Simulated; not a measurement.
# Molecular dynamics, with input and output: C$_{2}$H$_{2}$O$_{3}$

- system: C$_{2}$H$_{2}$O$_{3}$, SMILES [C-]#[O+].OC=O
- method: RKS BHLYP-D4/6-31G

Figures and captions count atoms from 1; the log counts them from 0 in places.

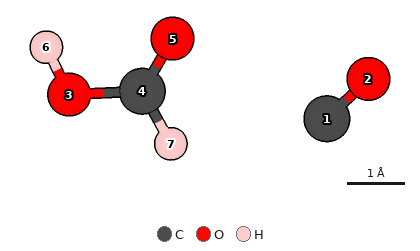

Figure 1. The starting structure (ball-and-stick view, seen at a tilt; atoms are numbered from 1 in the order of the input). Bond lengths as drawn: C–H 1.10 Å, C–O 1.12 to 1.33 Å and H–O 0.97 Å.

**The input**
```yaml
crystal:
  periodic: [false, false, false]
  atoms:
    - {symbol: C, position_ang: [0.131543, -0.638231, -2.504679]}
    - {symbol: O, position_ang: [-0.388981, -0.067121, -3.319556]}
    - {symbol: O, position_ang: [0.263450, 0.019130, 2.104866]}
    - {symbol: C, position_ang: [0.109436, -0.009037, 0.780315]}
    - {symbol: O, position_ang: [-0.539074, 0.772733, 0.149358]}
    - {symbol: H, position_ang: [-0.240568, 0.776689, 2.438508]}
    - {symbol: H, position_ang: [0.664195, -0.854164, 0.351188]}
basis:
  gaussian: {orbitals: 6-31G}
hamiltonian: {xc: {name: BHLYP}, dispersion: d4}
md: {n_steps: 30, timestep: 0.25, temperature: 500, ensemble: nve, seed: 713, initial_velocities: maxwell_boltzmann}
```

Run as:
```bash
dft run in.yaml --threads 4 --pin off --events-out ev --progress --plain --max-ram 9574MiB
```

**The program's output**
```
Functional definition: BHLYP
  name "BHLYP"
  cite "Becke, J. Chem. Phys. 98, 1372 (1993) doi:10.1063/1.464304"
  cite "Becke, Phys. Rev. A 38, 3098 (1988) doi:10.1103/PhysRevA.38.3098"
  cite "Lee, Yang & Parr, Phys. Rev. B 37, 785 (1988) doi:10.1103/PhysRevB.37.785"
  parameter a = 0.5
  exchange = (1 - a)*b88_x + a*exact_x
  correlation = lyp_c
627 factors; integrals over basis functions are off by at most 2.0e-4 eV
mean field evaluation 1: about -8233.5890 eV, gradient 5.3e1 eV
mean field evaluation 2: about -8228.7455 eV, gradient 7.6e1 eV
mean field evaluation 4: about -8238.6785 eV, gradient 2.8e0 eV
mean field evaluation 8: about -8238.8371 eV, gradient 3.6e-1 eV
mean field evaluation 16: about -8238.8374 eV, gradient 8.9e-5 eV
mean field -8238.83738714 eV, -302.7716894928 hartree, gradient 8.9e-5 eV, S^2 0.000000; 0 other end points of the search recorded, 0 dependent functions left out
the calculation of the forces begins
reference -8238.83749802 eV, -302.7716935675 hartree; 19, 19 occupied and 30, 30 virtual orbitals, 627 factors
md step     0: t =     0.00 fs  T =   500.0 K  F+E_penalty+E_count = -8238.92718444 eV  E_kin = 0.323150 eV  conserved = -8238.60403445 eV  (27 SCF iters)
these checks for a lower state are left out or cut short: starts, cluster_reference, orbital_swaps, neighbouring_geometries, increment
627 factors; integrals over basis functions are off by at most 2.0e-4 eV
mean field -8238.83183404 eV, -302.7714854202 hartree, gradient 1.4e-5 eV, S^2 0.000000; 0 other end points of the search recorded, 0 dependent functions left out
the calculation of the forces begins
reference -8238.83194485 eV, -302.7714894924 hartree; 19, 19 occupied and 30, 30 virtual orbitals, 627 factors
md step     1: t =     0.25 fs  T =   491.4 K  F+E_penalty+E_count = -8238.92164576 eV  E_kin = 0.317616 eV  conserved = -8238.60402994 eV  (28 SCF iters)
[... from here on the SCF iterations and repeated set-up lines of each step are left out, up to the last step ...]
md step     2: t =     0.50 fs  T =   483.1 K  F+E_penalty+E_count = -8238.91625121 eV  E_kin = 0.312226 eV  conserved = -8238.60402537 eV  (28 SCF iters)
md step     3: t =     0.75 fs  T =   475.1 K  F+E_penalty+E_count = -8238.91107562 eV  E_kin = 0.307055 eV  conserved = -8238.60402049 eV  (28 SCF iters)
md step     4: t =     1.00 fs  T =   467.6 K  F+E_penalty+E_count = -8238.90620092 eV  E_kin = 0.302186 eV  conserved = -8238.60401491 eV  (28 SCF iters)
md step     5: t =     1.25 fs  T =   460.6 K  F+E_penalty+E_count = -8238.90172142 eV  E_kin = 0.297713 eV  conserved = -8238.60400835 eV  (28 SCF iters)
md step     6: t =     1.50 fs  T =   454.5 K  F+E_penalty+E_count = -8238.89774812 eV  E_kin = 0.293747 eV  conserved = -8238.60400062 eV  (27 SCF iters)
md step     7: t =     1.75 fs  T =   449.4 K  F+E_penalty+E_count = -8238.89441101 eV  E_kin = 0.290419 eV  conserved = -8238.60399181 eV  (35 SCF iters)
md step     8: t =     2.00 fs  T =   445.4 K  F+E_penalty+E_count = -8238.89185735 eV  E_kin = 0.287875 eV  conserved = -8238.60398232 eV  (35 SCF iters)
md step     9: t =     2.25 fs  T =   442.9 K  F+E_penalty+E_count = -8238.89024478 eV  E_kin = 0.286272 eV  conserved = -8238.60397293 eV  (35 SCF iters)
md step    10: t =     2.50 fs  T =   442.2 K  F+E_penalty+E_count = -8238.88972802 eV  E_kin = 0.285763 eV  conserved = -8238.60396485 eV  (35 SCF iters)
md step    11: t =     2.75 fs  T =   443.3 K  F+E_penalty+E_count = -8238.89043978 eV  E_kin = 0.286480 eV  conserved = -8238.60395954 eV  (35 SCF iters)
md step    12: t =     3.00 fs  T =   446.4 K  F+E_penalty+E_count = -8238.89246758 eV  E_kin = 0.288509 eV  conserved = -8238.60395849 eV  (35 SCF iters)
md step    13: t =     3.25 fs  T =   451.6 K  F+E_penalty+E_count = -8238.89582997 eV  E_kin = 0.291867 eV  conserved = -8238.60396299 eV  (35 SCF iters)
md step    14: t =     3.50 fs  T =   458.7 K  F+E_penalty+E_count = -8238.90045643 eV  E_kin = 0.296483 eV  conserved = -8238.60397386 eV  (35 SCF iters)
md step    15: t =     3.75 fs  T =   467.6 K  F+E_penalty+E_count = -8238.90617525 eV  E_kin = 0.302184 eV  conserved = -8238.60399110 eV  (35 SCF iters)
md step    16: t =     4.00 fs  T =   477.6 K  F+E_penalty+E_count = -8238.91271334 eV  E_kin = 0.308699 eV  conserved = -8238.60401389 eV  (29 SCF iters)
md step    17: t =     4.25 fs  T =   488.4 K  F+E_penalty+E_count = -8238.91970919 eV  E_kin = 0.315669 eV  conserved = -8238.60404058 eV  (35 SCF iters)
md step    18: t =     4.50 fs  T =   499.3 K  F+E_penalty+E_count = -8238.92673846 eV  E_kin = 0.322670 eV  conserved = -8238.60406895 eV  (35 SCF iters)
md step    19: t =     4.75 fs  T =   509.4 K  F+E_penalty+E_count = -8238.93334889 eV  E_kin = 0.329252 eV  conserved = -8238.60409647 eV  (35 SCF iters)
md step    20: t =     5.00 fs  T =   518.3 K  F+E_penalty+E_count = -8238.93909975 eV  E_kin = 0.334979 eV  conserved = -8238.60412067 eV  (35 SCF iters)
md step    21: t =     5.25 fs  T =   525.2 K  F+E_penalty+E_count = -8238.94360047 eV  E_kin = 0.339461 eV  conserved = -8238.60413952 eV  (35 SCF iters)
md step    22: t =     5.50 fs  T =   529.8 K  F+E_penalty+E_count = -8238.94654336 eV  E_kin = 0.342392 eV  conserved = -8238.60415156 eV  (35 SCF iters)
md step    23: t =     5.75 fs  T =   531.6 K  F+E_penalty+E_count = -8238.94772685 eV  E_kin = 0.343571 eV  conserved = -8238.60415609 eV  (34 SCF iters)
md step    24: t =     6.00 fs  T =   530.6 K  F+E_penalty+E_count = -8238.94706752 eV  E_kin = 0.342914 eV  conserved = -8238.60415311 eV  (35 SCF iters)
md step    25: t =     6.25 fs  T =   526.8 K  F+E_penalty+E_count = -8238.94460073 eV  E_kin = 0.340457 eV  conserved = -8238.60414327 eV  (35 SCF iters)
md step    26: t =     6.50 fs  T =   520.4 K  F+E_penalty+E_count = -8238.94047153 eV  E_kin = 0.336344 eV  conserved = -8238.60412765 eV  (35 SCF iters)
md step    27: t =     6.75 fs  T =   511.9 K  F+E_penalty+E_count = -8238.93491798 eV  E_kin = 0.330810 eV  conserved = -8238.60410764 eV  (35 SCF iters)
md step    28: t =     7.00 fs  T =   501.6 K  F+E_penalty+E_count = -8238.92824978 eV  E_kin = 0.324165 eV  conserved = -8238.60408479 eV  (35 SCF iters)
md step    29: t =     7.25 fs  T =   490.1 K  F+E_penalty+E_count = -8238.92082440 eV  E_kin = 0.316764 eV  conserved = -8238.60406052 eV  (35 SCF iters)
these checks for a lower state are left out or cut short: starts, cluster_reference, orbital_swaps, neighbouring_geometries, increment
627 factors; integrals over basis functions are off by at most 2.0e-4 eV
mean field -8238.82243477 eV, -302.7711400033 hartree, gradient 2.4e-5 eV, S^2 0.000000; 0 other end points of the search recorded, 0 dependent functions left out
the calculation of the forces begins
reference -8238.82254537 eV, -302.7711440678 hartree; 19, 19 occupied and 30, 30 virtual orbitals, 627 factors
627 factors; integrals over basis functions are off by at most 2.0e-4 eV
mean field -8238.82243477 eV, -302.7711400033 hartree, gradient 2.4e-5 eV, S^2 0.000000; 1 other end points of the search recorded, 0 dependent functions left out
the calculation of the forces begins
reference -8238.82254537 eV, -302.7711440678 hartree; 19, 19 occupied and 30, 30 virtual orbitals, 627 factors
md step    30: t =     7.50 fs  T =   478.1 K  F+E_penalty+E_count = -8238.91302363 eV  E_kin = 0.308987 eV  conserved = -8238.60403627 eV  (28 SCF iters)
```

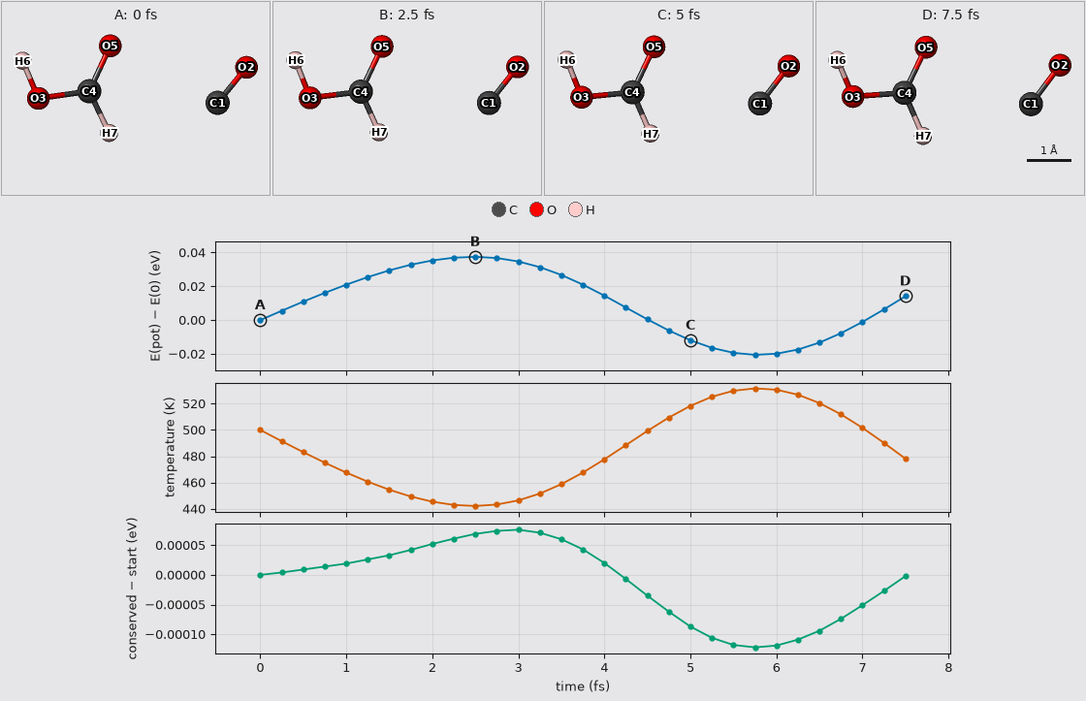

Figure 2. Frames of the molecular dynamics (ball-and-stick, seen at a tilt) above the curves, on which the letters mark them. The trajectory kept here has 31 frames over 7.5 fs. The temperature starts at 500 K, ranges from 442 to 532 K and averages 507 K over the second half. The potential energy ends 0.014 eV above its first value. The conserved quantity stays within 0.0002 eV. After an unweighted best fit of the last frame on the first, the root-mean-square displacement is 0.07 Å.

```
Total energy: -8238.91313423 eV, -302.7744731472 hartree
Atom 0 at     0.109025    -0.694169    -2.489438 Å, force    -1.051448     1.521230    -1.567769 eV/Å
Atom 1 at    -0.384031    -0.002186    -3.282744 Å, force     1.039005    -1.482150     1.633764 eV/Å
Atom 2 at     0.235188     0.051956     2.096258 Å, force     0.519969     0.279659     1.314175 eV/Å
Atom 3 at     0.158025    -0.023094     0.778755 Å, force    -0.496283    -0.273148    -1.520513 eV/Å
Atom 4 at    -0.547247     0.722856     0.105987 Å, force     0.721084    -0.517179     0.055109 eV/Å
Atom 5 at    -0.156119     0.859851     2.467949 Å, force    -0.163608    -0.253395    -0.053929 eV/Å
Atom 6 at     0.768830    -0.863300     0.399451 Å, force    -0.568719     0.724983     0.139163 eV/Å
Dipole moment:     0.215513    -0.089299     0.384021 e Å
```

**Trajectory as extended XYZ (Å, eV, eV/Å), 14 of the 31 frames kept, from step=0 to step=30**
```
7
Properties=species:S:1:pos:R:3:forces:R:3 step=0 time_fs=0.0 energy=-8238.92718 temperature=500.0
C     0.1315   -0.6382   -2.5047    1.0294  -1.1068   1.7353
O    -0.3890   -0.0671   -3.3196   -1.0394   1.1349  -1.6569
O     0.2635    0.0191    2.1049   -0.2547   0.4505   0.5402
C     0.1094   -0.0090    0.7803    1.5221  -2.1888  -0.4630
O    -0.5391    0.7727    0.1494   -1.0075   1.2230  -0.9336
H    -0.2406    0.7767    2.4385    0.0686   0.0170   0.6145
H     0.6642   -0.8542    0.3512   -0.3185   0.4702   0.1636
7
Properties=species:S:1:pos:R:3:forces:R:3 step=2 time_fs=0.5 energy=-8238.91625 temperature=483.1
C     0.1286   -0.6404   -2.5061    1.2383  -1.3585   2.0627
O    -0.3876   -0.0640   -3.3154   -1.2474   1.3863  -1.9839
O     0.2616    0.0207    2.1031   -0.1836   0.4382   0.6441
C     0.1121   -0.0086    0.7810    1.3980  -2.0711  -0.4480
O    -0.5390    0.7685    0.1472   -1.0166   1.2544  -0.9636
H    -0.2343    0.7832    2.4312   -0.0023   0.0914   0.6831
H     0.6669   -0.8478    0.3619   -0.1862   0.2594   0.0056
7
Properties=species:S:1:pos:R:3:forces:R:3 step=5 time_fs=1.2 energy=-8238.90172 temperature=460.6
C     0.1247   -0.6441   -2.5073    1.4275  -1.6096   2.3620
O    -0.3858   -0.0590   -3.3097   -1.4358   1.6373  -2.2827
O     0.2588    0.0231    2.1006   -0.0996   0.4512   0.8207
C     0.1166   -0.0086    0.7820    1.0801  -1.7156  -0.4177
O    -0.5391    0.7626    0.1438   -0.9644   1.2211  -0.9570
H    -0.2250    0.7934    2.4234   -0.0733   0.1465   0.7332
H     0.6703   -0.8373    0.3779    0.0655  -0.1308  -0.2586
7
Properties=species:S:1:pos:R:3:forces:R:3 step=7 time_fs=1.8 energy=-8238.89441 temperature=449.4
C     0.1225   -0.6469   -2.5076    1.4588  -1.6731   2.4139
O    -0.3850   -0.0553   -3.3064   -1.4668   1.7009  -2.3344
O     0.2569    0.0248    2.0991   -0.0630   0.4891   0.9522
C     0.1198   -0.0091    0.7825    0.8037  -1.3937  -0.4037
O    -0.5394    0.7588    0.1413   -0.8889   1.1501  -0.9210
H    -0.2190    0.8006    2.4204   -0.0922   0.1355   0.7278
H     0.6726   -0.8305    0.3878    0.2484  -0.4088  -0.4346
7
Properties=species:S:1:pos:R:3:forces:R:3 step=9 time_fs=2.2 energy=-8238.89025 temperature=442.9
C     0.1205   -0.6501   -2.5074    1.4118  -1.6451   2.3428
O    -0.3843   -0.0514   -3.3033   -1.4196   1.6733  -2.2635
O     0.2550    0.0266    2.0977   -0.0410   0.5499   1.0912
C     0.1232   -0.0098    0.7829    0.5039  -1.0444  -0.4069
O    -0.5399    0.7552    0.1387   -0.7855   1.0464  -0.8637
H    -0.2132    0.8081    2.4191   -0.0895   0.0857   0.6921
H     0.6755   -0.8248    0.3968    0.4199  -0.6659  -0.5921
7
Properties=species:S:1:pos:R:3:forces:R:3 step=12 time_fs=3.0 energy=-8238.89247 temperature=446.4
C     0.1181   -0.6556   -2.5062    1.2051  -1.4342   2.0216
O    -0.3837   -0.0451   -3.2995   -1.2129   1.4634  -1.9429
O     0.2521    0.0295    2.0960   -0.0253   0.6689   1.3010
C     0.1286   -0.0113    0.7834    0.0744  -0.5586  -0.4674
O    -0.5407    0.7502    0.1346   -0.5899   0.8442  -0.7473
H    -0.2048    0.8197    2.4202   -0.0557  -0.0464   0.5914
H     0.6819   -0.8192    0.4074    0.6044  -0.9373  -0.7564
7
Properties=species:S:1:pos:R:3:forces:R:3 step=14 time_fs=3.5 energy=-8238.90046 temperature=458.7
C     0.1168   -0.6595   -2.5048    0.9919  -1.1936   1.6876
O    -0.3835   -0.0406   -3.2972   -1.0000   1.2236  -1.6096
O     0.2502    0.0315    2.0951   -0.0170   0.7506   1.4305
C     0.1321   -0.0125    0.7836   -0.1589  -0.3136  -0.5560
O    -0.5414    0.7469    0.1316   -0.4409   0.6886  -0.6558
H    -0.1995    0.8273    2.4228   -0.0238  -0.1557   0.5020
H     0.6879   -0.8182    0.4123    0.6487  -0.9999  -0.7986
7
Properties=species:S:1:pos:R:3:forces:R:3 step=16 time_fs=4.0 energy=-8238.91271 temperature=477.6
C     0.1158   -0.6637   -2.5032    0.7353  -0.8896   1.2839
O    -0.3835   -0.0359   -3.2953   -0.7438   0.9206  -1.2069
O     0.2483    0.0336    2.0943   -0.0026   0.8191   1.5416
C     0.1357   -0.0137    0.7837   -0.3293  -0.1568  -0.6839
O    -0.5421    0.7438    0.1286   -0.2836   0.5240  -0.5582
H    -0.1941    0.8346    2.4265    0.0066  -0.2655   0.4037
H     0.6955   -0.8196    0.4153    0.6173  -0.9517  -0.7803
7
Properties=species:S:1:pos:R:3:forces:R:3 step=18 time_fs=4.5 energy=-8238.92674 temperature=499.3
C     0.1148   -0.6681   -2.5013    0.4515  -0.5404   0.8358
O    -0.3836   -0.0310   -3.2935   -0.4605   0.5725  -0.7599
O     0.2463    0.0359    2.0939    0.0237   0.8623   1.6264
C     0.1391   -0.0150    0.7837   -0.4338  -0.0892  -0.8425
O    -0.5429    0.7408    0.1255   -0.1229   0.3560  -0.4581
H    -0.1888    0.8412    2.4312    0.0288  -0.3621   0.3038
H     0.7045   -0.8233    0.4164    0.5133  -0.7991  -0.7054
7
Properties=species:S:1:pos:R:3:forces:R:3 step=21 time_fs=5.2 energy=-8238.94360 temperature=525.2
C     0.1135   -0.6749   -2.4981    0.0098   0.0263   0.1352
O    -0.3838   -0.0236   -3.2910   -0.0197   0.0077  -0.0615
O     0.2435    0.0395    2.0936    0.0932   0.8591   1.6886
C     0.1442   -0.0169    0.7833   -0.4902  -0.1151  -1.1037
O    -0.5441    0.7363    0.1208    0.1155   0.1077  -0.3098
H    -0.1807    0.8495    2.4396    0.0360  -0.4579   0.1655
H     0.7201   -0.8322    0.4151    0.2555  -0.4277  -0.5143
7
Properties=species:S:1:pos:R:3:forces:R:3 step=23 time_fs=5.8 energy=-8238.94773 temperature=531.6
C     0.1127   -0.6794   -2.4960   -0.2747   0.4060  -0.3182
O    -0.3840   -0.0187   -3.2893    0.2641  -0.3709   0.3903
O     0.2416    0.0421    2.0938    0.1618   0.8034   1.6796
C     0.1474   -0.0182    0.7828   -0.4877  -0.1761  -1.2658
O    -0.5449    0.7334    0.1175    0.2678  -0.0504  -0.2157
H    -0.1752    0.8537    2.4457    0.0196  -0.4779   0.0882
H     0.7315   -0.8395    0.4126    0.0490  -0.1341  -0.3584
7
Properties=species:S:1:pos:R:3:forces:R:3 step=25 time_fs=6.2 energy=-8238.94460 temperature=526.8
C     0.1118   -0.6839   -2.4939   -0.5378   0.7687  -0.7391
O    -0.3841   -0.0138   -3.2876    0.5266  -0.7323   0.8095
O     0.2397    0.0448    2.0942    0.2478   0.7027   1.6271
C     0.1506   -0.0195    0.7820   -0.4757  -0.2388  -1.3979
O    -0.5457    0.7304    0.1142    0.4118  -0.1992  -0.1278
H    -0.1696    0.8567    2.4521   -0.0145  -0.4587   0.0268
H     0.7429   -0.8472    0.4092   -0.1583   0.1576  -0.1987
7
Properties=species:S:1:pos:R:3:forces:R:3 step=28 time_fs=7.0 energy=-8238.92825 temperature=501.6
C     0.1103   -0.6902   -2.4910   -0.8742   1.2528  -1.2805
O    -0.3842   -0.0067   -3.2848    0.8622  -1.2147   1.3482
O     0.2369    0.0490    2.0953    0.4039   0.4739   1.4682
C     0.1551   -0.0216    0.7803   -0.4733  -0.2886  -1.5117
O    -0.5467    0.7259    0.1093    0.6073  -0.4005  -0.0108
H    -0.1614    0.8593    2.4616   -0.0952  -0.3590  -0.0334
H     0.7592   -0.8577    0.4034   -0.4307   0.5361   0.0199
7
Properties=species:S:1:pos:R:3:forces:R:3 step=30 time_fs=7.5 energy=-8238.91302 temperature=478.1
C     0.1090   -0.6942   -2.4894   -1.0514   1.5212  -1.5678
O    -0.3840   -0.0022   -3.2827    1.0390  -1.4822   1.6338
O     0.2352    0.0520    2.0963    0.5200   0.2797   1.3142
C     0.1580   -0.0231    0.7788   -0.4963  -0.2731  -1.5205
O    -0.5472    0.7229    0.1060    0.7211  -0.5172   0.0551
H    -0.1561    0.8599    2.4679   -0.1636  -0.2534  -0.0539
H     0.7688   -0.8633    0.3995   -0.5687   0.7250   0.1392
```

**Summary**

- outcome: finished
- mean temperature over the second half: 507 K
- trajectory: 30 steps, 7.5 fs
- ensemble: nve
- temperature in the input: 500 K
- time step: 0.25 fs
- potential energy (last step): −8238.9131 eV
- mean-field energy (last step): −8238.8225 eV
- dispersion energy (last step): −0.0906 eV
- SCF solution under orbital rotations (last step): stable
- largest force (length of the vector) (last step): 2.438 eV/Å
- dipole moment (last step): 2.16 D
- hardware: 4 threads of Arm Neoverse V1, 23 GiB of memory available, shared host
- wall time: 18 s (CPU time 58 s)
- peak memory: 0.45 GiB

**Notes**

So short a trajectory is not equilibrated.
